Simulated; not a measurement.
# Neighbours in CdF₂, shell by shell

CdF₂ (space group Fm3̄m, No. 225), with a = 5.384 Å. Cell and atoms were relaxed with PBEsol.

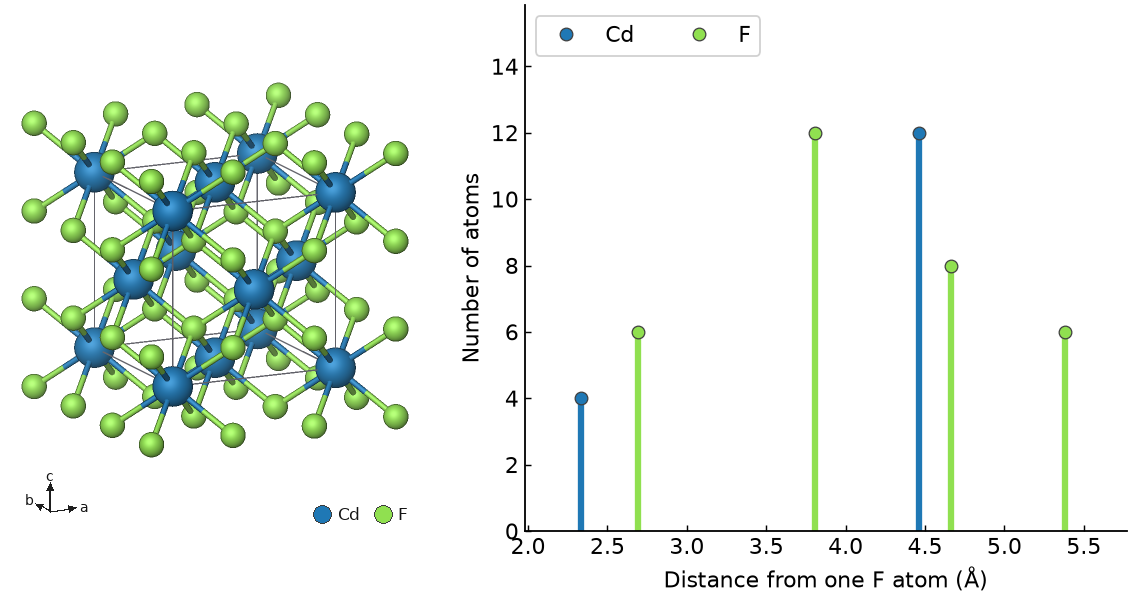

Counting outward from one F, the atoms come in shells: 4 Cd at 2.33 Å, 6 F at 2.69 Å, 12 F at 3.81 Å and 12 Cd at 4.46 Å. These are the distances at which a pair distribution function of the crystal peaks. The nearest other F atoms lie 2.69 Å away, 1.15 times as far as the first shell.

| distance (Å) | element | atoms |
| --- | --- | --- |
| 2.331 | Cd | 4 |
| 2.692 | F | 6 |
| 3.807 | F | 12 |
| 4.464 | Cd | 12 |
| 4.663 | F | 8 |
| 5.384 | F | 6 |

Cost of the run (cell relaxation, PBEsol, CdF2, 3 atoms, k-mesh 6×6×6, cutoff 420 eV): 2.5 s of wall time on 2 threads of Arm Neoverse V1, shared host.
